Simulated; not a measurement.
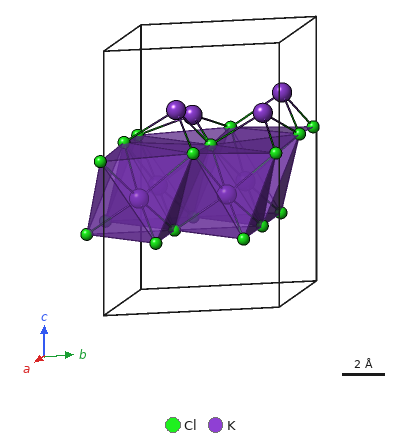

Figure 1. The structure (polyhedral view of the cell of the calculation, with the vacuum cut short, seen slightly off an axis; polyhedra are completed across the faces of the cell).

**KCl: single-point calculation (part 1 of 2)**

The run: single-point calculation of KCl (slab, 16 atoms in the cell). Method and program: DFT PBE+D3(BJ), scalar-relativistic, plane waves, PAW, no spin polarisation.

The structure derives from an entry of the Crystallography Open Database. It belongs to a series of runs on one base structure; here: the slab at its places in the relaxed adsorbed structure. Figures and captions count atoms from 1; the log counts them from 0 in places.

**Input**
```yaml
crystal:
  lattice:
    - [8.8578477482, 0.0, 0.0]
    - [-4.4289238741, 7.6711211728, 0.0]
    - [0.0, 0.0, 26.6242018006]
  atoms:
    - { symbol: Cl, position: [0.1666666667, 0.3333333333, 0.3004784917] }
    - { symbol: Cl, position: [0.1666666667, 0.8333333333, 0.3004784917] }
    - { symbol: Cl, position: [0.6666666667, 0.3333333333, 0.3004784917] }
    - { symbol: Cl, position: [0.6666666667, 0.8333333333, 0.3004784917] }
    - { symbol: K, position: [0.3333333333, 0.1666666667, 0.3683904094] }
    - { symbol: K, position: [0.3333333333, 0.6666666667, 0.3683904094] }
    - { symbol: K, position: [0.8333333333, 0.1666666667, 0.3683904094] }
    - { symbol: K, position: [0.8333333333, 0.6666666667, 0.3683904094] }
    - { symbol: Cl, position: [0.5181749262, 0.5085384177, 0.4457116139] }
    - { symbol: Cl, position: [0.4841342252, 0.006613043, 0.4562353475] }
    - { symbol: Cl, position: [-0.015889395, 0.507257345, 0.4523577685] }
    - { symbol: Cl, position: [-0.0131843406, -0.0214887869, 0.4459328005] }
    - { symbol: K, position: [0.6559900137, 0.3402921175, 0.5182622298] }
    - { symbol: K, position: [0.6596684619, 0.8348095132, 0.5058698379] }
    - { symbol: K, position: [0.1678958439, 0.3294584351, 0.4863628416] }
    - { symbol: K, position: [0.1510021538, 0.8364057967, 0.5185398394] }
basis:
  ecutwfc: 420
kpoints:
  mp_grid: { grid: [2, 2, 1] }
hamiltonian:
  xc: pbe
  dispersion: d3bj
scf:
  occupations: { method: gaussian, width: 0.05 }
output:
  forces: true
  eigenvalues: true
  write_density: true
  volumetric_format: npy
efield:
  axis: 3
  dipole_correction: true
  ramp_width: 0.04
```

Machine: 4 threads of AMD EPYC (Zen 5), 16 GiB of memory available, shared host.

Command:
```bash
dft run input.yaml --threads 4 --pin off --max-ram 12288MiB --backend cpu --events-out ev --progress --plain --runs-dir out
```

**Output**
```
Engine: dft, x86_64-unknown-linux-gnu
Pseudopotentials: kind: paw
Pseudopotential: Cl, paw, valence charge 7, recommended cutoff 420 eV (normal), Cl.paw
Pseudopotential: K, paw, valence charge 9, recommended cutoff 420 eV (normal), K.paw
Functional definition: PBE
  parameter kappa = 0.804
  parameter beta = 0.06672455060314922
  exchange = pbe_x(kappa = kappa, mu = beta*pi^2/3)
  correlation = pbe_c(beta = beta)
Crystal: 16 atoms, lattice volume = 1809.104 Å³
Basis set: ecut = 420 eV, 35411 PW (Γ), exchange–correlation on 120×120×360 points (8 copies of the dense FFT grid, shifted against one another)
Bands: 80, of which v1, the nominal top of the filled ones, is band 64 counted from 1 (63 counted from 0)
Symmetry: 1 space group operations
Space group: P1 (ITA 1), of the structure as read, at distance tolerance 1.2e-4 Å
k-points: 4
Non-local potential: Cl, projectors of the file, l = 0: 2, l = 1: 2, l = 2: 2
Non-local potential: K, projectors of the file, l = 0: 3, l = 1: 2, l = 2: 2
PAW form: soft (Blöchl's): semilocal exchange-correlation on the pseudo side does not see the compensation charge
PAW one-centre angular grid: Cl, 110 points (default); XC on 64 Gauss nodes
PAW one-centre angular grid: K, 110 points (default); XC on 64 Gauss nodes
Initial density: superposition of atomic densities (neutral atoms: chi_scale 0, normalization atom), corrected by the library's trained network
Initial wavefunctions: pseudopotential atomic-orbital guess
Functional: x = pbe(κ = 0.804, μ = 0.2195149727645171), c = pbe(β = 0.06672455060314922)
SCF iter   1: F=—  HF=-20962.664782 eV  |F-HF|=—  |Δ(HF+E_count)|=         —  Δρ=3.59e-3  dr2=4.86e0  ethr=1.77e-3  p=2.041 e·Å  D=2.04e-1 V/Å  ΔV_dip=-5.43 eV  dr2_dipole=2.09e0  V_vac-E_F(+/−)=3.11/8.55 eV  ⟨swp⟩=14.5  Hψ=2102  notcnv=0  defer=12
efield: sawtooth ramp at fractional position 0.8895 (placed from the atoms, in the widest stretch of the axis that holds none; the zero of the levels goes with the place), width 0.0400; the density the first Hamiltonian is built on has a dipole p = 2.041 e·Å; the dipole correction subtracts the counter field D = 2.04e-1 V/Å, which shifts the + side's vacuum level by -5.43 eV against the − side's; the planar-averaged density in the ramp window peaks in size at 2.9e-7 e/Å³
preconditioner: auto → LDOS  [insulator: Δε(μ)=0.075 eV  Ē_g=9.280 eV  σ=0.050 eV  W_gap=0.70  n_scr=176 (ndim 8)  ℏωp=7.8 eV  f_vac=0.630  D(μ)=9.35/eV (n_scr^D=38)  ε∞_Penn≈1.7  β→1.0]
SCF iter   2: F=—  HF=-20962.432408 eV  |F-HF|=—  |Δ(HF+E_count)|=   2.32e-1  Δρ=1.95e-3  dr2=1.25e0  ethr=1.77e-3  p=2.221 e·Å  D=2.22e-1 V/Å  ΔV_dip=-5.91 eV  dr2_dipole=5.61e-1  V_vac-E_F(+/−)=2.59/8.50 eV  ⟨swp⟩=1.8  Hψ=377  notcnv=0  defer=44
SCF iter   3: F=—  HF=-20962.336719 eV  |F-HF|=—  |Δ(HF+E_count)|=   9.57e-2  Δρ=9.48e-4  dr2=6.71e-2  ethr=9.74e-4  p=2.387 e·Å  D=2.39e-1 V/Å  ΔV_dip=-6.36 eV  dr2_dipole=1.30e-2  V_vac-E_F(+/−)=2.18/8.54 eV  ⟨swp⟩=2.0  Hψ=295  notcnv=0  defer=44
SCF iter   4: F=—  HF=-20962.332920 eV  |F-HF|=—  |Δ(HF+E_count)|=   3.80e-3  Δρ=4.33e-4  dr2=2.30e-2  ethr=5.25e-5  p=2.381 e·Å  D=2.38e-1 V/Å  ΔV_dip=-6.34 eV  dr2_dipole=4.39e-3  V_vac-E_F(+/−)=2.20/8.54 eV  ⟨swp⟩=3.0  Hψ=470  notcnv=0  defer=38
SCF iter   5: F=—  HF=-20962.337217 eV  |F-HF|=—  |Δ(HF+E_count)|=   4.30e-3  Δρ=8.69e-4  dr2=1.46e-1  ethr=1.80e-5  p=2.372 e·Å  D=2.37e-1 V/Å  ΔV_dip=-6.32 eV  dr2_dipole=6.34e-2  V_vac-E_F(+/−)=2.23/8.54 eV  ⟨swp⟩=2.0  Hψ=318  notcnv=0  defer=38  recentre
SCF iter   6: F=—  HF=-20962.352311 eV  |F-HF|=—  |Δ(HF+E_count)|=   1.51e-2  Δρ=2.61e-3  dr2=2.08e0  ethr=1.80e-5  p=2.423 e·Å  D=2.42e-1 V/Å  ΔV_dip=-6.45 eV  dr2_dipole=8.97e-1  V_vac-E_F(+/−)=2.12/8.57 eV  ⟨swp⟩=2.0  Hψ=341  notcnv=0  defer=38
SCF iter   7: F=—  HF=-20962.356731 eV  |F-HF|=—  |Δ(HF+E_count)|=   4.42e-3  Δρ=1.70e-3  dr2=9.12e-1  ethr=1.80e-5  p=2.342 e·Å  D=2.34e-1 V/Å  ΔV_dip=-6.24 eV  dr2_dipole=3.94e-1  V_vac-E_F(+/−)=2.31/8.55 eV  ⟨swp⟩=2.0  Hψ=334  notcnv=0  defer=38
SCF iter   8: F=—  HF=-20962.338540 eV  |F-HF|=—  |Δ(HF+E_count)|=   1.82e-2  Δρ=8.12e-4  dr2=2.10e-1  ethr=1.80e-5  p=2.374 e·Å  D=2.37e-1 V/Å  ΔV_dip=-6.32 eV  dr2_dipole=9.21e-2  V_vac-E_F(+/−)=2.23/8.55 eV  ⟨swp⟩=1.0  Hψ=304  notcnv=0  defer=38
SCF iter   9: F=—  HF=-20962.337598 eV  |F-HF|=—  |Δ(HF+E_count)|=   9.42e-4  Δρ=6.20e-4  dr2=1.16e-1  ethr=1.80e-5  p=2.381 e·Å  D=2.38e-1 V/Å  ΔV_dip=-6.34 eV  dr2_dipole=5.04e-2  V_vac-E_F(+/−)=2.22/8.56 eV  ⟨swp⟩=1.0  Hψ=282  notcnv=0  defer=38
SCF iter  10: F=—  HF=-20962.336188 eV  |F-HF|=—  |Δ(HF+E_count)|=   1.41e-3  Δρ=1.79e-4  dr2=8.77e-3  ethr=1.80e-5  p=2.391 e·Å  D=2.39e-1 V/Å  ΔV_dip=-6.37 eV  dr2_dipole=3.79e-3  V_vac-E_F(+/−)=2.19/8.56 eV  ⟨swp⟩=1.0  Hψ=282  notcnv=0  defer=38
SCF iter  11: F=—  HF=-20962.336248 eV  |F-HF|=—  |Δ(HF+E_count)|=   5.93e-5  Δρ=1.70e-4  dr2=7.42e-3  ethr=6.85e-6  p=2.392 e·Å  D=2.39e-1 V/Å  ΔV_dip=-6.37 eV  dr2_dipole=3.14e-3  V_vac-E_F(+/−)=2.19/8.56 eV  ⟨swp⟩=1.5  Hψ=288  notcnv=0  defer=38
SCF iter  12: F=—  HF=-20962.336159 eV  |F-HF|=—  |Δ(HF+E_count)|=   8.91e-5  Δρ=4.18e-5  dr2=6.70e-5  ethr=5.80e-6  p=2.395 e·Å  D=2.40e-1 V/Å  ΔV_dip=-6.38 eV  dr2_dipole=2.63e-6  V_vac-E_F(+/−)=2.18/8.56 eV  ⟨swp⟩=1.0  Hψ=282  notcnv=0  defer=38
SCF iter  13: F=—  HF=-20962.336487 eV  |F-HF|=—  |Δ(HF+E_count)|=   3.29e-4  Δρ=3.92e-5  dr2=3.21e-4  ethr=5.23e-8  p=2.396 e·Å  D=2.40e-1 V/Å  ΔV_dip=-6.38 eV  dr2_dipole=1.25e-4  V_vac-E_F(+/−)=2.18/8.56 eV  ⟨swp⟩=2.0  Hψ=320  notcnv=0  defer=38
SCF iter  14: F=—  HF=-20962.336502 eV  |F-HF|=—  |Δ(HF+E_count)|=   1.48e-5  Δρ=4.97e-5  dr2=7.83e-4  ethr=5.23e-8  p=2.395 e·Å  D=2.40e-1 V/Å  ΔV_dip=-6.38 eV  dr2_dipole=3.40e-4  V_vac-E_F(+/−)=2.18/8.56 eV  ⟨swp⟩=1.5  Hψ=288  notcnv=0  defer=38  recentre
SCF iter  15: F=—  HF=-20962.336494 eV  |F-HF|=—  |Δ(HF+E_count)|=   7.75e-6  Δρ=1.82e-5  dr2=1.52e-5  ethr=5.23e-8  p=2.396 e·Å  D=2.40e-1 V/Å  ΔV_dip=-6.38 eV  dr2_dipole=3.83e-6  V_vac-E_F(+/−)=2.18/8.56 eV  ⟨swp⟩=1.5  Hψ=288  notcnv=0  defer=38
SCF iter  16: F=—  HF=-20962.336495 eV  |F-HF|=—  |Δ(HF+E_count)|=   4.32e-7  Δρ=5.14e-6  dr2=2.80e-6  ethr=1.19e-8  p=2.396 e·Å  D=2.40e-1 V/Å  ΔV_dip=-6.38 eV  dr2_dipole=4.88e-7  V_vac-E_F(+/−)=2.18/8.56 eV  ⟨swp⟩=2.0  Hψ=292  notcnv=0  defer=38
SCF iter  17: F=—  HF=-20962.336495 eV  |F-HF|=—  |Δ(HF+E_count)|=   7.92e-7  Δρ=4.32e-6  dr2=6.81e-7  ethr=2.19e-9  p=2.396 e·Å  D=2.40e-1 V/Å  ΔV_dip=-6.38 eV  dr2_dipole=1.45e-7  V_vac-E_F(+/−)=2.18/8.56 eV  ⟨swp⟩=2.0  Hψ=292  notcnv=0  defer=38
SCF iter  18: F=—  HF=-20962.336496 eV  |F-HF|=—  |Δ(HF+E_count)|=   3.71e-7  Δρ=3.40e-6  dr2=4.44e-7  ethr=5.32e-10  p=2.396 e·Å  D=2.40e-1 V/Å  ΔV_dip=-6.38 eV  dr2_dipole=1.27e-7  V_vac-E_F(+/−)=2.18/8.56 eV  ⟨swp⟩=2.0  Hψ=301  notcnv=0  defer=38
SCF iter  19: F=—  HF=-20962.336496 eV  |F-HF|=—  |Δ(HF+E_count)|=   1.72e-7  Δρ=1.38e-6  dr2=1.52e-7  ethr=3.47e-10  p=2.396 e·Å  D=2.40e-1 V/Å  ΔV_dip=-6.38 eV  dr2_dipole=5.53e-8  V_vac-E_F(+/−)=2.18/8.56 eV  ⟨swp⟩=2.0  Hψ=292  notcnv=0  defer=38
SCF iter  20: F=-20962.336496 eV  HF=-20962.336496 eV  |F-HF|=1.88e-8  |Δ(HF+E_count)|=   9.29e-8  Δρ=8.34e-7  dr2=3.77e-8  ethr=7.81e-11  p=2.396 e·Å  D=2.40e-1 V/Å  ΔV_dip=-6.38 eV  dr2_dipole=5.56e-10  V_vac-E_F(+/−)=2.18/8.56 eV  ⟨swp⟩=22.2  Hψ=1735  notcnv=0
SCF 1 converged in 20 iterations: F = -20962.336496 eV  dr2 = 3.77e-8
  greatest PAW one-centre occupation: 0.988 electrons in one spin orbital (limit 2), on the K atom at site 14 (counted from 0), in its partial waves of l = 0
```

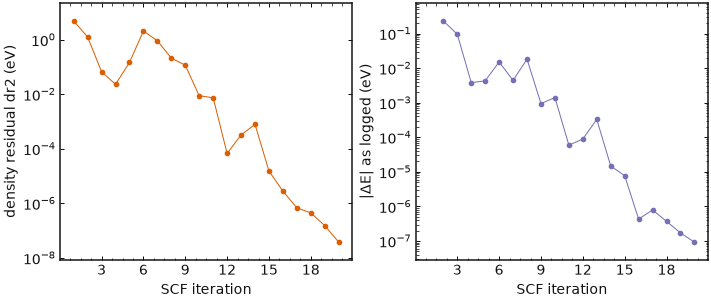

Figure 2. Convergence of the self-consistent field: density residual dr2 and size of the energy change against the SCF iteration. The residual falls unevenly and jumps up by a factor of two or more 4 times on the way down.

```
SCF converged after 20 iterations
Free energy (F): -20962.336496 eV
Harris-Foulkes:  -20962.336496 eV  (|F-HF|=1.88e-8)
Internal energy: -20962.295673 eV  (E = F + TS)
E sigma→0 (E₀):  -20962.316084 eV
Entropy (-TS):   -0.040823 eV (-2.551 meV/atom)
Fermi energy:    -2.880743 eV
Dipole field:    D = 0.239625 V/Å  (p = 2.395713 e·Å, saw-weighted, corrected)
Work function:   Φ+ = 2.1774 eV   Φ− = 8.5572 eV
Levels:          The Fermi level and band energies are counted from a zero that moves with the ramp; work functions are not
--- Per-component energies (eV) ---
  E_band       = -1849.302921
  E_kinetic    = 3318.733507
  E_local      = -57493.885115  (includes V_loc(G=0)·N_el)
  E_nonlocal   = 329.146447
  E_hartree    = 27247.992485
  E_xc         = -1937.711065
  E_vxc        = -2293.905075  (∫ρ·V_xc dr)
  E_paw        = -11528.446308  (= ΣΔE_a)
  E_vpaw       = -205.191494  (= ΣTr[D̂ρ^β])
  E_aug_tail   = 0.000695  (compensation charges beyond the density's cutoff)
  E_efield     = 0.287037  (sawtooth field / dipole correction)
  E_vefield    = -0.199512  (∫n·V_field dr)
  E_ewald      = 19103.628819
  E_disp       = -2.042175  (pairwise vdW)
  E_smearing   = -0.040823  (= −TS)
  E_closure    = 0.000000  (closes the sum)
  Σ components = -20962.336496   (vs F -20962.336496, Δ=0.00e0)
```

Cost: the PBE+D3(BJ) single point behind this (16 atoms in its input) needed 6.8 s on 4 threads of AMD EPYC 9R45 (Zen 5). The machine was shared, so the time is rough. The program was a development build.
